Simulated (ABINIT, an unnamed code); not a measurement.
**Ba2SrWO6 (R-3): G0W0 on several meshes in ABINIT**

Aim: the GW shift of Ba2SrWO6 (R-3) against the k mesh.

Method: PBEsol and many-body steps on it, plane waves, in ABINIT 10.8.3.

## (1) Starting point

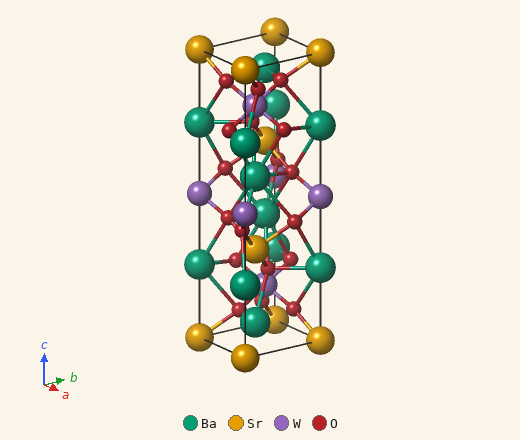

Start, viewed slightly off an axis; barium teal, strontium orange, tungsten purple, oxygen red. This picture shows the conventional cell, with its axes. Bonds to atoms that aren't drawn are left out. Some periodic images of atoms are drawn too.

The cell and positions are those that the Materials Project relaxed with its own functionals (PBE, PBE+U or r2SCAN), kept fixed. Spin-orbit coupling is left out unless a step names it.

## (2) Empty states on the mesh, 2×2×2 mesh, 468 bands

This step: ABINIT 10.8.3; DFT, PBEsol, plane waves, norm-conserving pseudopotentials.

The sums over transitions need many empty states on a uniform mesh; this step solves for them.

run.abi reads:

```
acell 3*1.0 Angstrom
rprim 
  3.108866162398 1.794904715713 4.968253647208
  -3.108866162398 1.794904715713 4.968253647208
  0.000000000000 -3.589809431492 4.968253647184
ntypat 4
znucl 56 38 74 8
natom 10
typat 1 1 2 3 4 4 4 4 4 4
xred 
  0.746828000000 0.746828000000 0.746828000000
  0.253172000000 0.253172000000 0.253172000000
  0.000000000000 0.000000000000 0.000000000000
  0.500000000000 0.500000000000 0.500000000000
  0.782256000000 0.285898000000 0.660721000000
  0.714102000000 0.339279000000 0.217744000000
  0.285898000000 0.660721000000 0.782256000000
  0.660721000000 0.782256000000 0.285898000000
  0.339279000000 0.217744000000 0.714102000000
  0.217744000000 0.714102000000 0.339279000000
pp_dirpath "pseudos"
pseudos "Ba.upf, Sr.upf, W.upf, O.upf"
ecut 36
ngkpt 2 2 2
nshiftk 1
shiftk 0 0 0
kptopt 1
chksymbreak 0
iscf -2
irdden 1
istwfk *1
nband 468
nbdbuf 42
tolwfr 1e-09
nstep 60
prtvol 0
indata_prefix "in"
outdata_prefix "out"
tmpdata_prefix "tmp"
```

Started as:

```console
OMP_NUM_THREADS=2 mpirun -n 4 abinit run.abi > log
```

Numbers of over 12 decimals in the logs are rounded to 6 here.

The log of the run:

```text
.Version 10.8.3 of ABINIT. v10.8.2 released Aug 2026.

 Symmetries : space group R-3 (#148); Bravais hR (rhombohedral)
[... echo of the input left out ...]
== DATASET  1 ==================================================================
-   mpi_nproc: 4, omp_nthreads: 2 (-1 if OMP is not activated)

--- !DatasetInfo
iteration_state: {dtset: 1, }
dimensions: {natom: 10, nkpt: 4, mband: 468, nsppol: 1, nspinor: 1, nspden: 1, mpw: 11612, }
cutoff_energies: {ecut:  36.0, pawecutdg:  -1.0, }
[...]
3.75161    3.75403    3.75403    3.78606    3.79340    3.79342    3.79945    3.80389
   3.80390    3.81733    3.82107    3.82225    3.82247    3.83704    3.83734    3.86440
   3.86609    3.86755    3.87683    3.88272
 prteigrs : prtvol=0 or 1, do not print more k-points.

== END DATASET(S) ==============================================================
================================================================================

 -outvars: echo values of variables after computation  --------
            nband         468
             nkpt           4
          spgroup         148
 [... the other variables as echoed above ...]

 Calculation completed.
```

Wall time 4.4 min (4 MPI ranks of AMD EPYC 9R45, shared host); peak memory 0.83 GiB.

This step gave:

```
gap                                                           : 2.840 eV
k of the valence top                                          : 0.5, 0.5, 0
k of the conduction bottom                                    : 0.5, 0.5, 0
least direct gap                                              : 2.840 eV
k points computed                                             : 4
lowest point of the top converged band, above the valence top : 93.1786 eV
```

On this mesh the gap is 2.840 eV.

The density comes from a self-consistent run that is not shown.

## (3) Screening, 2×2×2 mesh, 197 bands, screening to 141.5 eV

The RPA dielectric matrix is built and inverted for each q.

This step: RPA screening on PBEsol, plane waves, norm-conserving pseudopotentials.

Edit run.abi of step 2 so:

```diff
@@ -28,10 +28,11 @@
 chksymbreak 0
-iscf -2
-irdden 1
 istwfk *1
-nband 468
-nbdbuf 42
-tolwfr 1e-09
-nstep 60
-prtvol 0
+occopt 1
+irdwfk 1
+optdriver 3
+nband 197
+ecuteps 5.2
+inclvkb 2
+awtr 1
+symchi 1
 indata_prefix "in"
```

Started as:

```console
OMP_NUM_THREADS=1 mpirun -n 8 abinit run.abi > log
```

The log of the run:

```text
.Version 10.8.3 of ABINIT. v10.8.2 released Aug 2026.

 Symmetries : space group R-3 (#148); Bravais hR (rhombohedral)
[... echo of the input left out ...]
== DATASET  1 ==================================================================
-   mpi_nproc: 8, omp_nthreads: 1 (-1 if OMP is not activated)

--- !DatasetInfo
iteration_state: {dtset: 1, }
dimensions: {natom: 10, nkpt: 4, mband: 197, nsppol: 1, nspinor: 1, nspden: 1, mpw: 11612, }
cutoff_energies: {ecut:  36.0, pawecutdg:  -1.0, }
electrons: {nelect:   8.00000000E+01, charge:   0.00000000E+00, occopt:   1.00000000E+00, tsmear:   1.00000000E-02, }

 SCREENING: Calculation of the susceptibility and dielectric matrices

 Based on a program developped by R.W. Godby, V. Olevano, G. Onida, and L. Reining.
 Incorporated in ABINIT by V. Olevano, G.-M. Rignanese, and M. Torrent.
.Using double precision arithmetic ; gwpc =  8

[... cell and pseudopotentials left out ...]
--------------------------------------------------------------------------------

 ==== K-mesh for the wavefunctions ====
 Number of points in the irreducible wedge :     4
[... list of points left out ...]
 Together with  6 symmetry operations and time-reversal symmetry
 yields     8 points in the full Brillouin Zone.

 ==== Q-mesh for the screening function ====
 Number of points in the irreducible wedge :     4
[... list of points left out ...]
 Together with  6 symmetry operations and time-reversal symmetry
 yields     8 points in the full Brillouin Zone.

 setmesh: FFT mesh size selected  =    45x   45x   45
          total number of points  =        91125

 vcoul_init : cutoff-mode = AUXILIARY_FUNCTION
 q-points for optical limit:   1
     1)      0.000010    0.000020    0.000030

- screening: taking advantage of time-reversal symmetry
- Maximum band index for partially occupied states nbvw = 40
- Remaining bands to be divided among processors   nbcw = 157
- Number of bands treated by each node ~19

 Number of electrons calculated from density =   80.0000; Expected =   80.0000
 average of density, n =  0.071268
 r_s =    1.4963
 omega_plasma =   25.7515 [eV]

 calculating chi0 at frequencies [eV] :
  1    0.000000E+00    0.000000E+00
  2    0.000000E+00    2.575153E+01

--------------------------------------------------------------------------------
  q-point number  1        q = ( 0.000000, 0.000000, 0.000000) [r.l.u.]
--------------------------------------------------------------------------------
[... chi0 elements left out ...]
 For q-point:  0.000010 0.000020 0.000030
  dielectric constant =   4.5312
  dielectric constant without local fields =   5.4029

  Average fulfillment of the sum rule on Im[epsilon] for q-point    1 :     62.99  [%]
[... wings left out ...]
  q-point number  2        q = ( 0.500000, 0.000000, 0.000000) [r.l.u.]
--------------------------------------------------------------------------------
[... chi0 elements left out ...]
  Average fulfillment of the sum rule on Im[epsilon] for q-point    2 :     68.92  [%]

 [... 2 further q-points ...]
```

Wall time 37 s (8 MPI ranks); peak memory 5.4 GiB.

This step gave:

| Item | Value |
| --- | --- |
| ε∞ with local fields, on this mesh, along the program's q direction | 4.531 |
| the same without local fields | 5.403 |
| plasma frequency | 25.75 eV |
| plane waves in the screening matrix | 621 |

Local fields lower ε∞ by 16 %. On a Γ-centred mesh this coarse the value itself is usually too large, while a short band sum pulls it down.

## (4) 2×2×2

The self-energy is evaluated for the states that the input lists, and the levels follow from it, in one-shot runs by the linearised quasiparticle equation.

This step: G0W0 on PBEsol, plane waves, norm-conserving pseudopotentials.

Edit run.abi of step 3 so:

```diff
@@ -31,8 +31,17 @@
 irdwfk 1
-optdriver 3
+optdriver 4
 nband 197
+gwcalctyp 0
+ecutsigx 36
+symsigma 1
+nkptgw 2
+kptgw 
+  0.5000000000 0.5000000000 0.0000000000
+  0.0000000000 0.0000000000 0.0000000000
+bdgw 
+  39 42
+  38 43
 ecuteps 5.2
-inclvkb 2
-awtr 1
-symchi 1
+irdscr 1
+ppmodel 1
 indata_prefix "in"
```

The log of the run:

```text
.Version 10.8.3 of ABINIT. v10.8.2 released Aug 2026.

 Symmetries : space group R-3 (#148); Bravais hR (rhombohedral)
[... echo of the input left out ...]
== DATASET  1 ==================================================================
-   mpi_nproc: 8, omp_nthreads: 1 (-1 if OMP is not activated)

--- !DatasetInfo
iteration_state: {dtset: 1, }
dimensions: {natom: 10, nkpt: 4, mband: 197, nsppol: 1, nspinor: 1, nspden: 1, mpw: 11612, }
cutoff_energies: {ecut:  36.0, pawecutdg:  -1.0, }
electrons: {nelect:   8.00000000E+01, charge:   0.00000000E+00, occopt:   1.00000000E+00, tsmear:   1.00000000E-02, }

 SIGMA: Calculation of the GW corrections

 Based on a program developped by R.W. Godby, V. Olevano, G. Onida, and L. Reining.
 Incorporated in ABINIT by V. Olevano, G.-M. Rignanese, and M. Torrent.
.Using double precision arithmetic ; gwpc =  8

[... cell and pseudopotentials left out ...]
--------------------------------------------------------------------------------

 ==== K-mesh for the wavefunctions ====
 Number of points in the irreducible wedge :     4
[... list of points left out ...]
 Together with  6 symmetry operations and time-reversal symmetry
 yields     8 points in the full Brillouin Zone.

 ==== Q-mesh for screening function ====
 Number of points in the irreducible wedge :     4
[... list of points left out ...]
 Together with  6 symmetry operations and time-reversal symmetry
 yields     8 points in the full Brillouin Zone.

 vcoul_init : cutoff-mode = AUXILIARY_FUNCTION
 q-points for optical limit:   1
     1)      0.000010    0.000020    0.000030
 setmesh: FFT mesh size selected  =    64x   64x   64
          total number of points  =       262144

 Number of electrons calculated from density =   80.0000; Expected =   80.0000
 average of density, n =  0.071268
 r_s =    1.4963
 omega_plasma =   25.7515 [eV]

 === KS Band Gaps ===
  >>>> For spin  1
   Minimum direct gap =   2.8401 [eV], located at k-point      :   0.5000  0.5000  0.0000
   Fundamental gap    =   2.8401 [eV], Top of valence bands at :   0.5000  0.5000  0.0000
                                       Bottom of conduction at :   0.5000  0.5000  0.0000
 SIGMA fundamental parameters:
 PLASMON POLE MODEL  1
 number of plane-waves for SigmaX                11581
 number of plane-waves for SigmaC and W            621
 number of plane-waves for wavefunctions         11581
 number of bands                                   197
 number of independent spin polarizations            1
 number of spinorial components                      1
 number of k-points in IBZ                           4
 number of q-points in IBZ                           4
 number of symmetry operations                       6
 number of k-points in BZ                            8
 number of q-points in BZ                            8
 number of frequencies for dSigma/dE                 9
 frequency step for dSigma/dE [eV]                0.25
 number of omega for Sigma on real axis              0
 max omega for Sigma on real axis  [eV]           0.00
 zcut for avoiding poles [eV]                     0.10

 EPSILON^-1 parameters (SCR file):
 dimension of the eps^-1 matrix on file            621
 dimension of the eps^-1 matrix used               621
 number of plane-waves for wavefunctions         11581
 number of bands                                   197
 number of q-points in IBZ                           4
 number of frequencies                               2
 number of real frequencies                          1
 number of imag frequencies                          1

 matrix elements of self-energy operator (all in [eV])

 Perturbative Calculation

--- !SelfEnergy_ee
iteration_state: {dtset: 1, }
kpoint     : [   0.500,    0.500,    0.000, ]
spin       : 1
KS_gap     :    2.840
QP_gap     :    4.500
Delta_QP_KS:    1.660
data: !SigmaeeData |
     Band     E0 <VxcDFT>   SigX SigC(E0)      Z dSigC/dE  Sig(E)    E-E0       E
       39   4.911 -19.480 -24.188   4.665   0.778  -0.286 -19.513  -0.033   4.878
       40   5.291 -19.062 -23.685   4.670   0.770  -0.299 -19.026   0.036   5.327
       41   8.131 -15.245  -9.765  -3.414   0.821  -0.218 -13.549   1.696   9.827
       42   9.023 -17.856 -12.278  -3.158   0.802  -0.247 -15.915   1.941  10.964

--- !SelfEnergy_ee
iteration_state: {dtset: 1, }
kpoint     : [   0.000,    0.000,    0.000, ]
spin       : 1
KS_gap     :    3.329
QP_gap     :    5.037
Delta_QP_KS:    1.709
data: !SigmaeeData |
     Band     E0 <VxcDFT>   SigX SigC(E0)      Z dSigC/dE  Sig(E)    E-E0       E
       38   5.089 -18.559 -23.170   4.607   0.771  -0.298 -18.562  -0.003   5.086
       39   5.089 -18.559 -23.170   4.607   0.771  -0.298 -18.562  -0.003   5.086
       40   5.121 -18.869 -23.578   4.731   0.769  -0.301 -18.852   0.017   5.138
       41   8.449 -16.074 -10.878  -3.074   0.813  -0.229 -14.348   1.726  10.175
       42   8.495 -16.216 -10.905  -3.142   0.814  -0.229 -14.451   1.765  10.260
       43   8.495 -16.216 -10.905  -3.142   0.814  -0.229 -14.451   1.765  10.260

== END DATASET(S) ==============================================================
================================================================================

 -outvars: echo values of variables after computation  --------
           etotal      0.0000000000E+00
            nband         197
             nkpt           4
          spgroup         148
 [... the other variables as echoed above ...]

 Calculation completed.
```

Elapsed: 18 s, on 8 MPI ranks; peak memory 3 GiB.

Numbers from this step:

```
G0W0 gap on the points computed              : 4.5 eV
starting gap on the mesh                     : 2.840 eV
k of the valence top                         : 0.5, 0.5, 0
k of the conduction bottom                   : 0.5, 0.5, 0
Z at the valence top                         : 0.77
Z at the conduction bottom                   : 0.821
least direct G0W0 gap on the computed points : 4.5 eV
```

The gap on the mesh goes from 2.84 eV to 4.50 eV, a correction of +1.66 eV.

## (5) Empty states on the mesh, 4×4×4 mesh, 215 bands

This step: DFT, PBEsol, plane waves, norm-conserving pseudopotentials.

Edit run.abi of step 4 so:

```diff
@@ -23,3 +23,3 @@
 ecut 36
-ngkpt 2 2 2
+ngkpt 4 4 4
 nshiftk 1
@@ -28,20 +28,10 @@
 chksymbreak 0
+iscf -2
+irdden 1
 istwfk *1
-occopt 1
-irdwfk 1
-optdriver 4
-nband 197
-gwcalctyp 0
-ecutsigx 36
-symsigma 1
-nkptgw 2
-kptgw 
-  0.5000000000 0.5000000000 0.0000000000
-  0.0000000000 0.0000000000 0.0000000000
-bdgw 
-  39 42
-  38 43
-ecuteps 5.2
-irdscr 1
-ppmodel 1
+nband 215
+nbdbuf 18
+tolwfr 1e-09
+nstep 60
+prtvol 0
 indata_prefix "in"
```

The log of the run:

```text
.Version 10.8.3 of ABINIT. v10.8.2 released Aug 2026.

 Symmetries : space group R-3 (#148); Bravais hR (rhombohedral)
[... echo of the input left out ...]
== DATASET  1 ==================================================================
-   mpi_nproc: 8, omp_nthreads: 1 (-1 if OMP is not activated)

--- !DatasetInfo
iteration_state: {dtset: 1, }
dimensions: {natom: 10, nkpt: 14, mband: 215, nsppol: 1, nspinor: 1, nspden: 1, mpw: 11612, }
cutoff_energies: {ecut:  36.0, pawecutdg:  -1.0, }
[...]
1.99350    2.00054    2.00500    2.01169    2.01169    2.02672    2.03690    2.03690
   2.06359    2.06359    2.10338    2.10590    2.10592    2.10832    2.10835    2.11450
   2.13295    2.13339    2.13488    2.13512    2.14169    2.14193    2.15007
 prteigrs : prtvol=0 or 1, do not print more k-points.

== END DATASET(S) ==============================================================
================================================================================

 -outvars: echo values of variables after computation  --------
            nband         215
             nkpt          14
          spgroup         148
 [... the other variables as echoed above ...]

 Calculation completed.
```

Wall time 3.1 min (8 MPI ranks); peak memory 1.3 GiB.

Numbers from this step:

```
gap                                                           : 2.840 eV
k of the valence top                                          : 0.5, 0.5, 0
k of the conduction bottom                                    : 0.5, 0.5, 0
least direct gap                                              : 2.840 eV
k points computed                                             : 14
lowest point of the top converged band, above the valence top : 48.68 eV
```

On this mesh the gap is 2.840 eV.

## (6) Screening, 4×4×4 mesh, 197 bands, screening to 141.5 eV

This step: RPA screening on PBEsol, plane waves, norm-conserving pseudopotentials.

Edit run.abi of step 5 so:

```diff
@@ -28,10 +28,11 @@
 chksymbreak 0
-iscf -2
-irdden 1
 istwfk *1
-nband 215
-nbdbuf 18
-tolwfr 1e-09
-nstep 60
-prtvol 0
+occopt 1
+irdwfk 1
+optdriver 3
+nband 197
+ecuteps 5.2
+inclvkb 2
+awtr 1
+symchi 1
 indata_prefix "in"
```

The log of the run:

```text
.Version 10.8.3 of ABINIT. v10.8.2 released Aug 2026.

 Symmetries : space group R-3 (#148); Bravais hR (rhombohedral)
[... echo of the input left out ...]
== DATASET  1 ==================================================================
-   mpi_nproc: 8, omp_nthreads: 1 (-1 if OMP is not activated)

--- !DatasetInfo
iteration_state: {dtset: 1, }
dimensions: {natom: 10, nkpt: 14, mband: 197, nsppol: 1, nspinor: 1, nspden: 1, mpw: 11612, }
cutoff_energies: {ecut:  36.0, pawecutdg:  -1.0, }
electrons: {nelect:   8.00000000E+01, charge:   0.00000000E+00, occopt:   1.00000000E+00, tsmear:   1.00000000E-02, }

 SCREENING: Calculation of the susceptibility and dielectric matrices

 Based on a program developped by R.W. Godby, V. Olevano, G. Onida, and L. Reining.
 Incorporated in ABINIT by V. Olevano, G.-M. Rignanese, and M. Torrent.
.Using double precision arithmetic ; gwpc =  8

[... cell and pseudopotentials left out ...]
--------------------------------------------------------------------------------

 ==== K-mesh for the wavefunctions ====
 Number of points in the irreducible wedge :    14
[... list of points left out ...]
 Together with  6 symmetry operations and time-reversal symmetry
 yields    64 points in the full Brillouin Zone.

 ==== Q-mesh for the screening function ====
 Number of points in the irreducible wedge :    14
[... list of points left out ...]
 Together with  6 symmetry operations and time-reversal symmetry
 yields    64 points in the full Brillouin Zone.

 setmesh: FFT mesh size selected  =    45x   45x   45
          total number of points  =        91125

 vcoul_init : cutoff-mode = AUXILIARY_FUNCTION
 q-points for optical limit:   1
     1)      0.000010    0.000020    0.000030

- screening: taking advantage of time-reversal symmetry
- Maximum band index for partially occupied states nbvw = 40
- Remaining bands to be divided among processors   nbcw = 157
- Number of bands treated by each node ~19

 Number of electrons calculated from density =   80.0000; Expected =   80.0000
 average of density, n =  0.071268
 r_s =    1.4963
 omega_plasma =   25.7515 [eV]

 calculating chi0 at frequencies [eV] :
  1    0.000000E+00    0.000000E+00
  2    0.000000E+00    2.575153E+01

--------------------------------------------------------------------------------
  q-point number  1        q = ( 0.000000, 0.000000, 0.000000) [r.l.u.]
--------------------------------------------------------------------------------
[... chi0 elements left out ...]
 For q-point:  0.000010 0.000020 0.000030
  dielectric constant =   4.2283
  dielectric constant without local fields =   5.0604

  Average fulfillment of the sum rule on Im[epsilon] for q-point    1 :     63.13  [%]
[... wings left out ...]
  q-point number  2        q = ( 0.250000, 0.000000, 0.000000) [r.l.u.]
--------------------------------------------------------------------------------
[... chi0 elements left out ...]
  Average fulfillment of the sum rule on Im[epsilon] for q-point    2 :     73.89  [%]

 [... 12 further q-points ...]
```

The job ended after 7.1 min (8 MPI ranks; peak memory 13 GiB; 56 min of CPU time).

Numbers from this step:

```
ε∞ with local fields, on this mesh, along the program's q direction : 4.228
the same without local fields                                       : 5.060
plasma frequency                                                    : 25.75 eV
plane waves in the screening matrix                                 : 621
```

(Continued in part 2 of 2.)

[Paths, hosts, dates, memory and timing lines, banners, echoed tables and standing remarks are left out of the program output.]

[Logs are printed without paths, hosts, clocks, repeated set-up lines and the standing remarks that a program may print on its own settings, such as how far it seeks lower states.]

[Runs of the session that timed out or met a known fault of the program may be left out.]

[Hosts, paths, dates, database ids (printed as entryN), source tags and the programs' standing remarks are cut or masked in the printed files.]

[G0W0 gaps are taken among the corrected bands and points alone; a level outside them can change the order at an edge.]

[Where the unnamed code stands beside ABINIT at settings called matched, ABINIT's density can come from a denser mesh and the files from another edition; pairs whose starting gaps differed by over 0.03 eV were left out, so agreement reads better than it is.]
